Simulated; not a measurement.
# SiH2 (triplet): trial inputs and their diagnosis at distance H1–H2 along a hydrogen transfer = 1.071 Å

2 inputs are run for SiH2 (triplet) as typed; the log has to tell whether the result can be used and what must change.

Computed with an electronic-structure code, Gaussian basis. Level: the settings change from run to run.

5 further runs of the same task are left out: 1 for a mislabelled method, 3 that didn't finish, 1 set aside as unsound or not needed.

## (1) What is computed

The geometry derives from fragments relaxed apart (PBE0/def2-TZVP) and kept rigid, so it is no stationary point. A hydrogen atom is moved between rigid fragments.

3 atoms, charge 0, spin multiplicity 3.

Atoms are counted from 1 here; the program's logs count them from 0.

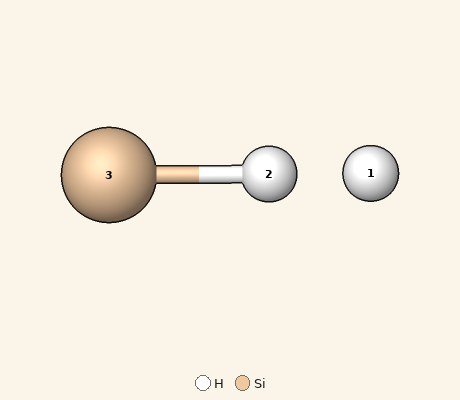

The geometry (hydrogen white, silicon light orange); atoms are numbered from 1 in the order of the file.

Geometry (Å):

```
atom   x (Å)   y (Å)    z (Å)
  H1  0.0000  0.0000  -1.2757
  H2  0.0000  0.0000  -0.2047
 Si3  0.0000  0.0000   1.4803
```

## (2) Input 1

File in.yaml:

```yaml
crystal:
  periodic: [false, false, false]
  atoms:
    - {symbol: H, position_ang: [0.000000, 0.000000, -1.275667]}
    - {symbol: H, position_ang: [0.000000, 0.000000, -0.204667]}
    - {symbol: Si, position_ang: [0.000000, 0.000000, 1.480333]}
basis:
  gaussian: {orbitals: cc-pVDZ}
magnetization: {spin_polarized: false, initial_magnetization: 2}
correlation: {method: sc_nevpt2, electrons: outside_noble_gas, active_space: {window: {electrons: 4, orbitals: 3}}}
output: {forces: true}
```

On the command line:

```sh
$ dft run in.yaml --threads 1 --pin off --events-out ev --progress --plain --max-ram 2393MiB
```

The log of the run:

```text
Functional definition: HF
  name "HF"
  cite "Fock, Z. Phys. 61, 126 (1930) doi:10.1007/BF01340294"
  parent pbe
  exchange = exact_x
  correlation = 0
273 factors; integrals over basis functions are off by at most 1.4e-3 eV
mean field evaluation 1: about -7888.3807 eV, gradient 5.8e0 eV
mean field evaluation 2: about -7888.3809 eV, gradient 5.8e0 eV
mean field evaluation 4: about -7888.7820 eV, gradient 6.2e-1 eV
mean field evaluation 8: about -7888.8005 eV, gradient 2.1e-2 eV
mean field evaluation 16: about -7888.8617 eV, gradient 1.5e-2 eV
mean field evaluation 32: about -7888.8005 eV, gradient 1.3e-5 eV
mean field -7888.86118050 eV, -289.9103011212 hartree, gradient 8.9e-7 eV, S^2 2.000000; 6 other end points of the search recorded, 0 dependent functions left out
reference -7888.86118050 eV, -289.9103011212 hartree; 9, 7 occupied and 19, 21 virtual orbitals, 273 factors
state -7888.86118050 eV, -289.9103011212 hartree
state -7888.86118050 eV, -289.9103011212 hartree; corrected -7891.20049277 eV, -289.9962692615 hartree
state -7888.80052094 eV, -289.9080719234 hartree
state -7888.80052094 eV, -289.9080719234 hartree; corrected -7891.17550364 eV, -289.9953509280 hartree
state -7888.86118050 eV, -289.9103011212 hartree; corrected -7891.20049277 eV, -289.9962692615 hartree
WARN: 1 active orbitals are nearly empty or full. The corrections depend on them more than the energy does, and are more stable in an active space without them
the calculation of the forces begins
Error: an active orbital is full or empty, and SC-NEVPT2 has no forces then: leave it out of the active space
```

It took 0.54 s on 1 thread of Arm Neoverse V2, shared host.

**Diagnosis.** The run stopped with an error. It says: «an active orbital is full or empty, and SC-NEVPT2 has no forces then: leave it out of the active space». Cure: drop the forces, or choose an active space whose orbitals are all partly filled.

## (3) Input 2

File in.yaml:

```yaml
crystal:
  periodic: [false, false, false]
  atoms:
    - {symbol: H, position_ang: [0.000000, 0.000000, -1.275667]}
    - {symbol: H, position_ang: [0.000000, 0.000000, -0.204667]}
    - {symbol: Si, position_ang: [0.000000, 0.000000, 1.480333]}
basis:
  gaussian: {orbitals: def2-SVP}
correlation: {active_space: {window: {electrons: 4, orbitals: 4}}}
magnetization: {spin_polarized: true, initial_magnetization: 2}
```

The command is unchanged.

The log of the run:

```text
Error: invalid value for `correlation.active_space`: it starts from restricted Hartree–Fock orbitals; set hamiltonian.xc: hf without magnetization.spin_polarized
```

It took 0.03 s on 1 thread of Arm Neoverse V2, shared host.

Diagnosis: The run was refused. An active space is asked on unrestricted orbitals. To mend it, drop spin_polarized: true.

## (4) How the runs ended

```
input                 level                ended                                                                                                   cause    time
    1   NEVPT2(4,3)/cc-pVDZ  stopped by an error  an active orbital is full or empty, and SC-NEVPT2 has no forces then: leave it out of the active space  0.54 s
    2  CASSCF(4,4)/def2-SVP              refused                                                       an active space is asked on unrestricted orbitals  0.03 s
```

1 stopped by an error, 1 refused.
